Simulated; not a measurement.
# C₂+ (doublet): correlated methods under varied settings

Aim: run C₂+ (doublet) at one geometry under a spread of methods, basis sets, frozen cores, active spaces and options, and see what each costs and gives.

The runs use an electronic-structure code, Gaussian basis; the settings change from run to run.

## Step 1: What is computed

The geometry is a PBE0/def2-TZVP stationary point (not a proven minimum) of the parent state, kept for this charge and spin.

2 atoms, charge 1, spin multiplicity 2.

Atoms are counted from 1 here; the program's logs count them from 0.

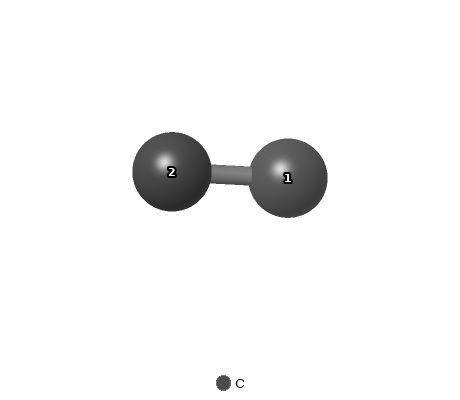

The structure; carbon dark grey; atoms are numbered from 1 in the order of the file.

## Step 2: CCSDT(Q)/B on UHF/6-31G

in.yaml

```yaml
crystal:
  periodic: [false, false, false]
  atoms:
    - {symbol: C, position_ang: [0.000000, 0.000000, 0.000000]}
    - {symbol: C, position_ang: [0.000000, 0.000000, 1.246204]}
basis:
  gaussian: {orbitals: 6-31G}
total_charge: 1
magnetization: {spin_polarized: true, initial_magnetization: 1}
correlation: {method: ccsdt_q_b, electrons: outside_noble_gas, diis_vectors: 12}
output: {forces: true}
```

Run with:

```sh
$ dft run in.yaml --threads 1 --pin off --events-out ev --progress --plain --max-ram 2176MiB
```

Log, shortened:

```text
Functional definition: HF
  name "HF"
  cite "Fock, Z. Phys. 61, 126 (1930) doi:10.1007/BF01340294"
  parent pbe
[...]
400 factors; integrals over basis functions are off by at most 8.6e-8 eV
[...]
mean field -2042.65851354 eV, -75.0663158088 hartree, gradient 1.3e-6 eV, S^2 2.097623; 21 other end points of the search recorded, 0 dependent functions left out
determinant -2042.65851354 eV, -75.0663158088 hartree, with singles and doubles -2045.72690178 eV, -75.1790769970 hartree
determinant -2041.66747617 eV, -75.0298958574 hartree, with singles and doubles -2045.35501075 eV, -75.1654102536 hartree
determinant -2041.28462950 eV, -75.0158265017 hartree, with singles and doubles -2045.64599052 eV, -75.1761035628 hartree
determinant -2040.94150742 eV, -75.0032169980 hartree, with singles and doubles -2044.71092828 eV, -75.1417406596 hartree
determinant -2040.79377408 eV, -74.9977878976 hartree, with singles and doubles -2044.72416886 eV, -75.1422272419 hartree
determinant -2040.65649513 eV, -74.9927429894 hartree, with singles and doubles -2044.80293983 eV, -75.1451220216 hartree
determinant -2040.60333232 eV, -74.9907892923 hartree, with singles and doubles -2044.74294003 eV, -75.1429170697 hartree
determinant -2040.38736142 eV, -74.9828525081 hartree, with singles and doubles -2044.73846380 eV, -75.1427525710 hartree
determinant -2040.17241298 eV, -74.9749532985 hartree, with singles and doubles -2042.79958800 eV, -75.0715001996 hartree
determinant -2039.74085954 eV, -74.9590940019 hartree, with singles and doubles -2043.77755145 eV, -75.1074396935 hartree
determinant -2039.52394489 eV, -74.9511225356 hartree, with singles and doubles -2043.82200065 eV, -75.1090731716 hartree
determinant -2042.65851354 eV, -75.0663158088 hartree, with singles and doubles -2045.79970567 eV, -75.1817524906 hartree
determinant -2041.66747617 eV, -75.0298958574 hartree, with no singles and doubles
determinant -2041.28462950 eV, -75.0158265017 hartree, with singles and doubles -2045.85007924 eV, -75.1836036850 hartree
determinant -2038.99027055 eV, -74.9315103654 hartree, with singles and doubles -2045.67634749 eV, -75.1772191612 hartree
2 core orbitals not correlated: weight in the atoms' cores, before any rotation towards them, 1.000 or more for the frozen orbitals, at most 0.000 for the correlated occupied ones
reference -2042.65851354 eV, -75.0663158088 hartree; 4, 3 occupied and 12, 13 virtual orbitals, 400 factors
second order -1.98335553 eV of doubles, -0.00000000 eV of singles
cycle   1  -2.30672206 eV  change   -3.2e-1 eV  update   8.2e-2
[...]
cycle  30  -3.43175938 eV  change    9.8e-8 eV  update   5.0e-7
perturbative correction -0.05145528 eV, -0.0018909466 hartree
WARN: the results are in doubt because among natural orbitals full CI differs from the method by -0.085 eV
[...]
Total energy: -2046.14172819 eV, -75.1943215865 hartree
Atom 0 at     0.000000     0.000000     0.000000 Å, force    -0.000000    -0.000000    -6.514997 eV/Å
Atom 1 at     0.000000     0.000000     1.246204 Å, force    -0.000000    -0.000000     6.514998 eV/Å
Dipole moment:    -0.000000     0.000000     0.000262 e Å
In doubt: among natural orbitals full CI differs from the method by -0.085 eV
```

Run time: 11 s. Hardware: 1 thread of Arm Neoverse V1, shared host.

From the report: ⟨S²⟩ of the determinant 2.098 (pure doublet: 0.75); correlation -3.4832 eV; T1 0.100; largest double amplitude 0.32. The determinant is far from a pure spin state, so its energy mixes those of several spin states (harmless only where they are near-degenerate, as at dissociation). The program marks this result as in doubt; its last lines say why.

## Step 3: HF/6-31G

in.yaml

```yaml
crystal:
  periodic: [false, false, false]
  atoms:
    - {symbol: C, position_ang: [0.000000, 0.000000, 0.000000]}
    - {symbol: C, position_ang: [0.000000, 0.000000, 1.246204]}
basis:
  gaussian: {orbitals: 6-31G}
total_charge: 1
magnetization: {spin_polarized: false, initial_magnetization: 1}
hamiltonian: {xc: hf}
output: {orbitals: {seedname: orbitals}}
```

Same command.

Log, shortened:

```text
Functional definition: HF
  name "HF"
  cite "Fock, Z. Phys. 61, 126 (1930) doi:10.1007/BF01340294"
  parent pbe
[...]
254 factors; integrals over basis functions are off by at most 2.2e-4 eV
[...]
mean field -2039.52321396 eV, -74.9510956744 hartree, gradient 1.1e-5 eV, S^2 0.750000; 9 other end points of the search recorded, 0 dependent functions left out
reference -2039.52321396 eV, -74.9510956744 hartree; 6, 5 occupied and 12, 13 virtual orbitals, 254 factors
Total energy: -2039.52321396 eV, -74.9510956744 hartree
```

It took 0.24 s on 1 thread of Arm Neoverse V1, shared host.

## Step 4: MP2 on UHF/6-31G*

in.yaml

```yaml
crystal:
  periodic: [false, false, false]
  atoms:
    - {symbol: C, position_ang: [0.000000, 0.000000, 0.000000]}
    - {symbol: C, position_ang: [0.000000, 0.000000, 1.246204]}
basis:
  gaussian: {orbitals: "6-31G*"}
total_charge: 1
magnetization: {spin_polarized: true, initial_magnetization: 1}
correlation: {method: mp2, electrons: valence}
output: {forces: true}
```

The command is unchanged.

Log, shortened:

```text
Functional definition: HF
  name "HF"
  cite "Fock, Z. Phys. 61, 126 (1930) doi:10.1007/BF01340294"
  parent pbe
[...]
288 factors; integrals over basis functions are off by at most 1.1e-3 eV
[...]
mean field -2043.44550487 eV, -75.0952372067 hartree, gradient 2.8e-6 eV, S^2 2.056481; 16 other end points of the search recorded, 0 dependent functions left out
2 core orbitals not correlated: weight in the atoms' cores, before any rotation towards them, 1.000 or more for the frozen orbitals, at most 0.000 for the correlated occupied ones
reference -2043.44550487 eV, -75.0952372067 hartree; 4, 3 occupied and 24, 25 virtual orbitals, 288 factors
second order -3.23829723 eV of doubles, -0.00000000 eV of singles
[...]
Total energy: -2046.68380210 eV, -75.2142424349 hartree
Atom 0 at     0.000000     0.000000     0.000000 Å, force    -0.000000    -0.000000    -1.773563 eV/Å
Atom 1 at     0.000000     0.000000     1.246204 Å, force     0.000000     0.000000     1.773563 eV/Å
Dipole moment:    -0.000000     0.000000    -0.008790 e Å
```

Run time: 0.6 s. Hardware: 1 thread of Arm Neoverse V1, shared host.

From the report: ⟨S²⟩ of the determinant 2.056 (pure doublet: 0.75). The determinant is far from a pure spin state, so its energy mixes those of several spin states (harmless only where they are near-degenerate, as at dissociation).

## Step 5: CCSDT(Q)/B on ROHF/cc-pVDZ

in.yaml

```yaml
crystal:
  periodic: [false, false, false]
  atoms:
    - {symbol: C, position_ang: [0.000000, 0.000000, 0.000000]}
    - {symbol: C, position_ang: [0.000000, 0.000000, 1.246204]}
basis:
  gaussian: {orbitals: cc-pVDZ}
total_charge: 1
magnetization: {spin_polarized: false, initial_magnetization: 1}
hamiltonian: {pseudopotentials: {relativity: none}}
correlation: {method: ccsdt_q_b, electrons: outside_noble_gas}
output: {forces: true}
```

Same command.

Log, shortened:

```text
Functional definition: HF
  name "HF"
  cite "Fock, Z. Phys. 61, 126 (1930) doi:10.1007/BF01340294"
  parent pbe
[...]
491 factors; integrals over basis functions are off by at most 2.0e-7 eV
[...]
mean field -2040.72767141 eV, -74.9953586694 hartree, gradient 9.5e-7 eV, S^2 0.750000; 21 other end points of the search recorded, 0 dependent functions left out
[...]
determinant -2040.72767141 eV, -74.9953586694 hartree, with singles and doubles -2046.25219305 eV, -75.1983810951 hartree
determinant -2040.53430191 eV, -74.9882524713 hartree, with singles and doubles -2046.27834846 eV, -75.1993422887 hartree
determinant -2040.48019871 eV, -74.9862642155 hartree, with singles and doubles -2045.22663378 eV, -75.1606924870 hartree
determinant -2040.32520281 eV, -74.9805682211 hartree, with singles and doubles -2045.14187465 eV, -75.1575776464 hartree
[...]
unrestricted determinant -2043.53358046 eV, -75.0984739252 hartree, S^2 2.0473
2 core orbitals not correlated: weight in the atoms' cores, before any rotation towards them, 1.000 or more for the frozen orbitals, at most 0.000 for the correlated occupied ones
reference -2040.12870950 eV, -74.9733472251 hartree; 4, 3 occupied and 22, 23 virtual orbitals, 491 factors
second order -6.96656164 eV of doubles, -0.04106785 eV of singles
cycle   1  -7.60012756 eV  change    1.3e-6 eV  update   7.6e-2
[...]
cycle  22  -8.21144831 eV  change   -3.0e-7 eV  update   4.0e-7
perturbative correction -0.08582999 eV, -0.0031541939 hartree
WARN: these amplitudes may be one of several solutions (largest doubles amplitude 0.43, level shift 2.41 eV)
[...]
Total energy: -2048.42598779 eV, -75.2782665783 hartree
Atom 0 at     0.000000     0.000000     0.000000 Å, force    -0.000000    -0.000000    -6.314787 eV/Å
Atom 1 at     0.000000     0.000000     1.246204 Å, force    -0.000000     0.000000     6.314787 eV/Å
Dipole moment:     0.000000     0.000000     0.000000 e Å
```

Wall time 24 s (1 thread of Arm Neoverse V1, shared host); peak memory 0.34 GiB.

From the report: correlation -8.2973 eV; T1 0.039; largest double amplitude 0.43. The report flags that the cluster equations may have other roots.

## Step 6: The runs in one table

Where basis and cores are those of an earlier FCI/6-31G run (-2046.2224 eV), and the state is the same kind, the miss against it is given. † marks a result that the program doubts.

| level | correlated | functions | energy (eV) | from FCI (meV) | time |
| --- | --- | --- | --- | --- | --- |
| CCSDT(Q)/B on UHF/6-31G † | outside noble gas | 18 | -2046.1417 | 80.6 | 11 s |
| HF/6-31G |  | 18 | -2039.5232 | 6699.2 | 0.24 s |
| MP2 on UHF/6-31G* | valence | 30 | -2046.6838 |  | 0.6 s |
| CCSDT(Q)/B on ROHF/cc-pVDZ (relativity set) † | outside noble gas | 28 | -2048.4260 |  | 24 s |

## Step 7: Results

```
      quantity                                                value
          runs                                                    4
      quickest                                     HF/6-31G, 0.24 s
       slowest  CCSDT(Q)/B on ROHF/cc-pVDZ (relativity set) †, 24 s
nearest to FCI                CCSDT(Q)/B on UHF/6-31G † (+80.6 meV)
```

**Reading.** Total energies in different bases or with other cores can't be set against each other. CCSDT(Q)/B on ROHF/cc-pVDZ (relativity set) † took 98 times as long as HF/6-31G. Among the comparable runs the misses span +81 to +6699 meV.
